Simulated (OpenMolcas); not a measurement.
Run report: Ti²⁺, multiconfigurational calculation

- system: Ti²⁺, among 6 point charges of −1.3 e at 1.66 Å, tetragonal octahedron (D4h), axial distortion 0.97, whose field is part of the energies.
- method: state-averaged CASSCF, active space 2 electrons in the shell 3d, basis ANO-RCC-VDZP, DKH2 scalar Hamiltonian, spin-orbit coupling by RASSI with atomic mean-field integrals (OpenMolcas)

### The input
```
&GATEWAY
Coord
1

Ti 0.0 0.0 0.0
Basis=ANO-RCC-VDZP
Group=XYZ
NoMove
AngMom=0.0 0.0 0.0
AMFI
XField
3 Angstrom 0
1.660000 0.000000 0.000000 -1.300000
0.000000 1.660000 0.000000 -1.300000
0.000000 0.000000 1.610200 -1.300000
&SEWARD
&RASSCF
FileOrb=start.orb
Symmetry=1
Spin=3
nActEl=2 0 0
Inactive=3 6
Ras2=5 0
CIRoot=10 10 1
SDav=10
CIMx=300
Iter=120 100
PrWF=0.3
OrbListing=Nothing
MaxOrb=0
SupSym
1
10 4 5 6 7 8 11 12 13 14 15
0
>>> COPY $Project.JobIph JOB001
&RASSCF
FileOrb=start.orb
Symmetry=1
Spin=1
nActEl=2 0 0
Inactive=3 6
Ras2=5 0
CIRoot=15 15 1
SDav=15
CIMx=300
Iter=120 100
PrWF=0.3
OrbListing=Nothing
MaxOrb=0
SupSym
1
10 4 5 6 7 8 11 12 13 14 15
0
>>> COPY $Project.JobIph JOB002
&RASSI
NrOfJobIphs=2 10 15
1 2 3 4 5 6 7 8 9 10
1 2 3 4 5 6 7 8 9 10 11 12 13 14 15
IphNames
JOB001
JOB002
EJob
SpinOrbit
DIPRint=1.0
SOCoupling=1000.0
Subsets=2
Property=9
'ANGMOM' 1 'ANGMOM' 2 'ANGMOM' 3 'MLTPL  1' 1 'MLTPL  1' 2 'MLTPL  1' 3
'AMFI' 1 'AMFI' 2 'AMFI' 3
SOProperty=3
'ANGMOM' 1 'ANGMOM' 2 'ANGMOM' 3
```

The file start.orb holds starting orbitals from an earlier step. A driver script formed the levels outside the program, from RASSI's spin-orbit matrix and the active-space energies, averaged over the components of each term or state.

Run as:
```bash
OMP_NUM_THREADS=1 MOLCAS_MEM=1689 MOLCAS_PROJECT=a pymolcas a.inp > a.log  # once for each step of the input, in one work folder
```

### Log (extracts)
```
--- SEWARD ---
Basis set label: TI.ANO-RCC...5S4P2D1F.

      Electronic valence basis set:
      ------------------
      Associated Effective Charge  22.000000 au
      Associated Actual Charge     22.000000 au
      Nuclear Model: Point charge

      Shell  nPrim  nBasis  Cartesian Spherical Contaminant
         s      21       5        X
         p      15       4        X
         d      10       2                 X
         f       6       1                 X
                  Relativistic Douglas-Kroll-Hess integrals:
                    - DKH order of Hamiltonian: 2
                    - DKH order of Properties : 0
                  Atomic mean-field integrals
--- RASSCF ---
Wave function specifications:
      -----------------------------

      Number of closed shell electrons          18
      Number of electrons in active shells       2
      Max number of holes in RAS1 space          0
      Max nr of electrons in RAS3 space          0
      Number of inactive orbitals                9
      Number of active orbitals                  5
      Number of secondary orbitals              20
      Spin quantum number                      1.0
      State symmetry                             1
Orbital specifications:
      -----------------------

      Symmetry species                           1   2
                                                ag  au
      Frozen orbitals                            0   0
      Inactive orbitals                          3   6
      Active orbitals                            5   0
      RAS1 orbitals                              0   0
      RAS2 orbitals                              5   0
      RAS3 orbitals                              0   0
      Secondary orbitals                         7  13
      Deleted orbitals                           0   0
      Number of basis functions                 15  19
      Number of CSFs                            10
      Number of root(s) required                10
      Iter CI   SX   CI       RASSCF       Energy    max ROT     max BLB   max BLB  Level Ln srch  Step   QN
          iter iter root      energy       change     param      element    value   shift minimum  type update
 Nr of preliminary CI iterations:   1
        1   1    6    0  -857.10307319    0.00E+00  -9.65E-02    6  12 2 -6.38E-02*  0.16   0.00    SX    NO
        2   1    6    0  -857.11849339   -1.54E-02*  3.22E-02    7  14 1 -6.89E-03*  0.13   0.00    SX    NO
        3   1    5    0  -857.11947871   -9.85E-04* -6.40E-03    6  12 2 -6.85E-03*  0.11   0.00    SX    NO
        4   1    5    0  -857.11953986   -6.12E-05*  3.20E-03    5  11 2  1.07E-03*  0.11   0.00    SX    NO
        5   1    5    0  -857.11954576   -5.89E-06* -5.09E-04    6  12 2 -1.25E-03*  0.11   0.82    QN   YES
        6   1    4    0  -857.11954686   -1.11E-06*  5.64E-05    6  12 2 -1.05E-04*  0.11   1.09    QN   YES
        7   1    4    0  -857.11954688   -1.33E-08*  1.46E-05    5   8 2  5.22E-06   0.11   1.06    QN   YES
        8   1    2    0  -857.11954688   -1.48E-10   2.41E-06    6  12 2  5.99E-07   0.11   1.12    QN   YES
      Convergence after  8 iterations
        9   1    2    0  -857.11954688   -2.73E-12   2.41E-06    6  16 2  1.03E-07   0.11   1.12    QN   YES
      Natural orbitals and occupation numbers for root  1
      sym 1:   0.023226   0.976774   0.023226   0.976774  -0.000000
      Natural orbitals and occupation numbers for root  2
      sym 1:   0.976774   0.976774   0.023226   0.000000   0.023226
      Natural orbitals and occupation numbers for root  3
      sym 1:   0.030133   0.969867  -0.000000   0.969867   0.030133
::    RASSCF root number  1 Total energy:   -857.19950979
::    RASSCF root number  2 Total energy:   -857.19950979
::    RASSCF root number  3 Total energy:   -857.19572793
::    RASSCF root number  4 Total energy:   -857.12106923
::    RASSCF root number  5 Total energy:   -857.12106923
::    RASSCF root number  6 Total energy:   -857.11720355
::    RASSCF root number  7 Total energy:   -857.08246268
::    RASSCF root number  8 Total energy:   -857.07049197
::    RASSCF root number  9 Total energy:   -857.07049197
::    RASSCF root number 10 Total energy:   -857.01793264
--- RASSCF ---
Wave function specifications:
      -----------------------------

      Number of closed shell electrons          18
      Number of electrons in active shells       2
      Max number of holes in RAS1 space          0
      Max nr of electrons in RAS3 space          0
      Number of inactive orbitals                9
      Number of active orbitals                  5
      Number of secondary orbitals              20
      Spin quantum number                      0.0
      State symmetry                             1
Orbital specifications:
      -----------------------

      Symmetry species                           1   2
                                                ag  au
      Frozen orbitals                            0   0
      Inactive orbitals                          3   6
      Active orbitals                            5   0
      RAS1 orbitals                              0   0
      RAS2 orbitals                              5   0
      RAS3 orbitals                              0   0
      Secondary orbitals                         7  13
      Deleted orbitals                           0   0
      Number of basis functions                 15  19
      Number of CSFs                            15
      Number of root(s) required                15
      Iter CI   SX   CI       RASSCF       Energy    max ROT     max BLB   max BLB  Level Ln srch  Step   QN
          iter iter root      energy       change     param      element    value   shift minimum  type update
 Nr of preliminary CI iterations:   1
        1   1    4    0  -857.06805213    0.00E+00   3.31E-02    6  13 1 -8.71E-03*  0.10   0.00    SX    NO
        2   1    6    0  -857.06884003   -7.88E-04* -6.35E-03    5  11 2 -1.38E-02*  0.08   0.00    SX    NO
        3   1    6    0  -857.06893222   -9.22E-05* -4.82E-03    6  12 2  4.67E-03*  0.09   0.00    SX    NO
        4   1    6    0  -857.06895464   -2.24E-05* -2.48E-03    5  11 2 -3.56E-03*  0.09   0.00    SX    NO
        5   1    5    0  -857.06896169   -7.05E-06*  9.70E-04    6  12 2  1.88E-03*  0.09   0.63    QN   YES
        6   1    4    0  -857.06896530   -3.61E-06*  3.95E-05    5   8 2  2.69E-05   0.09   1.01    QN   YES
        7   1    3    0  -857.06896531   -3.18E-09   1.15E-05    5   8 2  9.14E-06   0.09   1.31    QN   YES
      Convergence after  7 iterations
        8   1    3    0  -857.06896531   -2.18E-10   1.15E-05    4   7 2  2.61E-07   0.09   1.31    QN   YES
      Natural orbitals and occupation numbers for root  1
      sym 1:   0.268650   1.456054   0.004442   0.268650   0.002204
      Natural orbitals and occupation numbers for root  2
      sym 1:   0.014712   0.985288   0.014712   0.985288  -0.000000
      Natural orbitals and occupation numbers for root  3
      sym 1:   0.985288   0.985288  -0.000000   0.014712   0.014712
::    RASSCF root number  1 Total energy:   -857.15787390
::    RASSCF root number  2 Total energy:   -857.15687811
::    RASSCF root number  3 Total energy:   -857.15687811
::    RASSCF root number  4 Total energy:   -857.15267652
::    RASSCF root number  5 Total energy:   -857.15201047
::    RASSCF root number  6 Total energy:   -857.10430249
::    RASSCF root number  7 Total energy:   -857.06777512
::    RASSCF root number  8 Total energy:   -857.06777512
::    RASSCF root number  9 Total energy:   -857.06311336
::    RASSCF root number 10 Total energy:   -857.06116946
::    RASSCF root number 11 Total energy:   -857.04803371
::    RASSCF root number 12 Total energy:   -857.04803371
::    RASSCF root number 13 Total energy:   -856.95785502
::    RASSCF root number 14 Total energy:   -856.95626639
::    RASSCF root number 15 Total energy:   -856.88383809
--- RASSI ---
SPIN-FREE ENERGIES:
  (Shifted by EMIN (a.u.) =       -857.1995097930)

 SF State       Relative EMIN(au)   Rel lowest level(eV)    D:o, cm**(-1)      L_eff

     1             0.0000000000        0.0000000000              0.0000         2.8
     2             0.0000000000        0.0000000000              0.0000         2.8
     3             0.0037818620        0.1029097078            830.0228         2.8
    11             0.0416358898        1.1329702800           9138.0216         3.1
    12             0.0426316866        1.1600672894           9356.5737         3.0
    13             0.0426316874        1.1600673133           9356.5739         3.0
    14             0.0468332694        1.2743981819          10278.7145         3.0
    15             0.0474993204        1.2925223538          10424.8958         3.1
     4             0.0784405672        2.1344765709          17215.7146         2.9
     5             0.0784405672        2.1344765709          17215.7146         2.9
     6             0.0823062388        2.2396668538          18064.1314         2.9
    16             0.0952072989        2.5907225837          20895.5868         3.0
     7             0.1170471120        3.1850141748          25688.8718         1.2
     9             0.1290178258        3.5107538892          28316.1397         1.3
     8             0.1290178258        3.5107538892          28316.1397         1.3
    17             0.1317346710        3.5846830137          28912.4183         3.2
    18             0.1317346725        3.5846830548          28912.4187         3.2
    19             0.1363964295        3.7115359259          29935.5561         3.2
    20             0.1383403353        3.7644322962          30362.1941         3.9
    21             0.1514760835        4.1218742139          33245.1576         3.9
    22             0.1514760849        4.1218742527          33245.1579         3.9
    10             0.1815771556        4.9409661131          39851.5793         2.9
    23             0.2416547735        6.5757613787          53037.0923         3.0
    24             0.2432434062        6.6189902773          53385.7569         3.0
    25             0.3156717005        8.5898645691          69281.9301         2.3
     Dipole printing threshold changed to   1.00000000E+00
Eigenvalues of complex Hamiltonian:
   -----------------------------------
  (Shifted by EMIN (a.u.) =       -857.1995097930)

 SO State       Relative EMIN(au)   Rel lowest level(eV)    D:o, cm**(-1)     J-value

     1            -0.0002770745        0.0000000000              0.0000         2.0
     2            -0.0002730527        0.0001094380              0.8827         2.0
     3            -0.0000228217        0.0069185713             55.8020         2.2
     4            -0.0000228217        0.0069185713             55.8020         2.2
     5             0.0002219674        0.0135796224            109.5270         1.9
     6             0.0002630446        0.0146973882            118.5424         2.1
     7             0.0037946941        0.1107984671            893.6499         3.0
     8             0.0037946941        0.1107984671            893.6499         3.0
     9             0.0038118442        0.1112651459            897.4139         3.2
    10             0.0416342527        1.1404653126           9198.4731         2.3
    11             0.0426217239        1.1673357735           9415.1980         2.4
    12             0.0426217248        1.1673357974           9415.1982         2.4
    13             0.0468227957        1.2816527599          10337.2266         2.4
    14             0.0474968677        1.2999951936          10485.1684         2.5
    15             0.0783334220        2.1391005820          17253.0097         2.4
    16             0.0783435124        2.1393751570          17255.2243         2.4
    17             0.0784434433        2.1420944164          17277.1566         2.6
    18             0.0784434433        2.1420944164          17277.1566         2.6
    19             0.0785467086        2.1449044067          17299.8207         2.4
    20             0.0785499560        2.1449927723          17300.5335         2.5
    21             0.0823119827        2.2473627357          18126.2029         2.5
    22             0.0823119827        2.2473627357          18126.2029         2.5
    23             0.0823133918        2.2474010791          18126.5121         2.7
    24             0.0951990250        2.5980370221          20954.5818         2.4
    25             0.1170439352        3.1924673102          25748.9854         1.5
    26             0.1170439352        3.1924673102          25748.9854         1.5
    27             0.1170484217        3.1925893929          25749.9700         1.7
    28             0.1288395898        3.5134434227          28337.8323         1.2
    29             0.1288491228        3.5137028284          28339.9245         1.2
    30             0.1290105988        3.5180968140          28375.3644         1.5
    31             0.1290105988        3.5180968142          28375.3644         1.5
    32             0.1291883463        3.5229335717          28414.3755         1.2
    33             0.1291997474        3.5232438098          28416.8777         1.2
    34             0.1317453953        3.5925144186          28975.5829         2.4
    35             0.1317453968        3.5925144596          28975.5832         2.4
    36             0.1364038737        3.7192780736          29998.0007         2.6
    37             0.1383425555        3.7720322923          30423.4922         1.5
    38             0.1514778516        4.1294619079          33306.3565         3.7
    39             0.1514778530        4.1294619466          33306.3568         3.7
    40             0.1815863991        4.9487572245          39914.4188         2.5
    41             0.1815863991        4.9487572245          39914.4188         2.5
Weights of the five most important spin-orbit-free states for each spin-orbit state.

 SO State  Total energy (au)           Spin-free states, spin, and weights
 -------------------------------------------------------------------------------------------------------
    1        -0.000277       2 1.0  0.4999    1 1.0  0.4999   15 0.0  0.0001    6 1.0  0.0001    4 1.0  0.0000
    2        -0.000273       2 1.0  0.5000    1 1.0  0.5000   14 0.0  0.0000    5 1.0  0.0000    4 1.0  0.0000
    3        -0.000023       2 1.0  0.5240    1 1.0  0.4712    3 1.0  0.0047    6 1.0  0.0000   12 0.0  0.0000
    4        -0.000023       1 1.0  0.5240    2 1.0  0.4712    3 1.0  0.0047    6 1.0  0.0000   13 0.0  0.0000
    5         0.000222       1 1.0  0.4946    2 1.0  0.4946    3 1.0  0.0108   11 0.0  0.0000    5 1.0  0.0000
    6         0.000263       1 1.0  0.5000    2 1.0  0.5000    4 1.0  0.0000    5 1.0  0.0000   20 0.0  0.0000
    7         0.003795       3 1.0  0.9952    2 1.0  0.0023    1 1.0  0.0023    4 1.0  0.0000    5 1.0  0.0000
    8         0.003795       3 1.0  0.9952    1 1.0  0.0023    2 1.0  0.0023    5 1.0  0.0000    4 1.0  0.0000
    9         0.003812       3 1.0  0.9891    1 1.0  0.0054    2 1.0  0.0054   11 0.0  0.0001    5 1.0  0.0000
   10         0.041634      11 0.0  0.9998    3 1.0  0.0001    7 1.0  0.0001    2 1.0  0.0000    1 1.0  0.0000
   11         0.042622      12 0.0  0.9997    4 1.0  0.0002    6 1.0  0.0001    3 1.0  0.0000    2 1.0  0.0000
   12         0.042622      13 0.0  0.9997    5 1.0  0.0002    6 1.0  0.0001    3 1.0  0.0000    1 1.0  0.0000
```

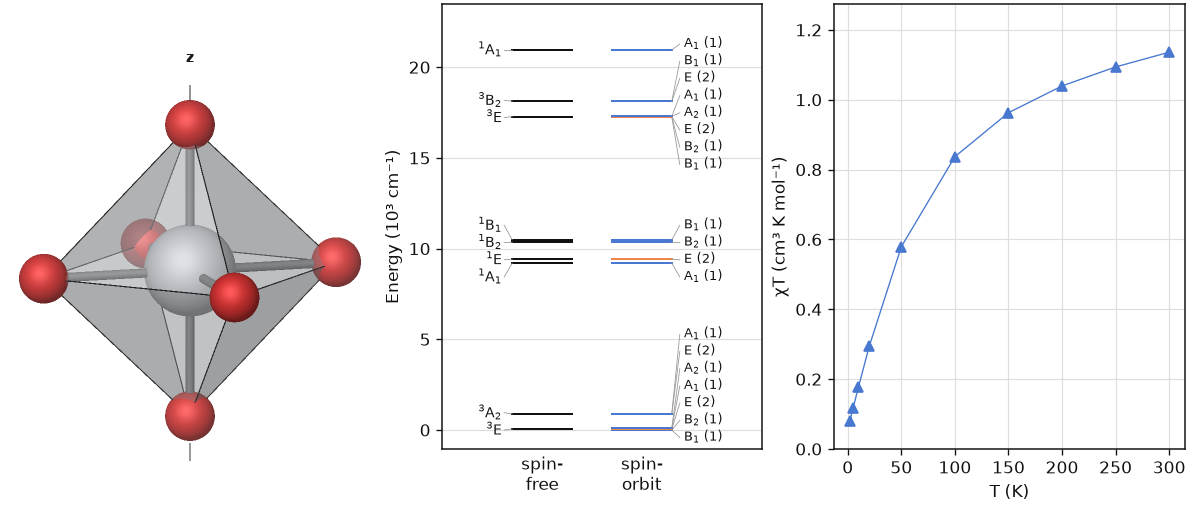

Fig. 1: Ti²⁺ (3d²) among 6 point charges of −1.3 e at 1.66 Å, arranged as: tetragonal octahedron (D4h), axial distortion 0.97, with its levels and susceptibility. Labels give the representation in O, Td, D4 or D3 as the site allows (double group for half-integer spin) where it could be assigned and, in brackets, the degeneracy; spin-free states, where drawn, share the zero of the spin-orbit levels. Powder susceptibility by Van Vleck's formula. The ground level is B₁, non-degenerate, 100 % from states of spin multiplicity 3. The next level lies only 0.88 cm⁻¹ higher, so the two form a quasi-doublet; the first real gap is 56 cm⁻¹. The lowest spin-free state is ³E, from the free-ion F term; of the same spin there follow at 830 cm⁻¹ (³A₂), 17,200 cm⁻¹ (³E) and 18,100 cm⁻¹ (³B₂) above it. χT is 0.0810 cm³ K mol⁻¹ at 2 K and 1.14 at 300 K, an effective moment of 3.01 μB.

### Results in brief

- outcome: converged
- energy of the lowest spin-free term: −857.19951 hartree
- energy of the lowest spin-orbit level: −857.19979 hartree
- largest spread among components of a term: 0.0 cm⁻¹
- hardware: 1 thread of Arm Neoverse V1, 24 GiB of memory available, shared host
- wall time: 5 s

### Notes

Without dynamic correlation the splittings between terms come out too large, often by 20 to 50 %. Caveats: point charges lack covalency, field too small at true ligand charges.
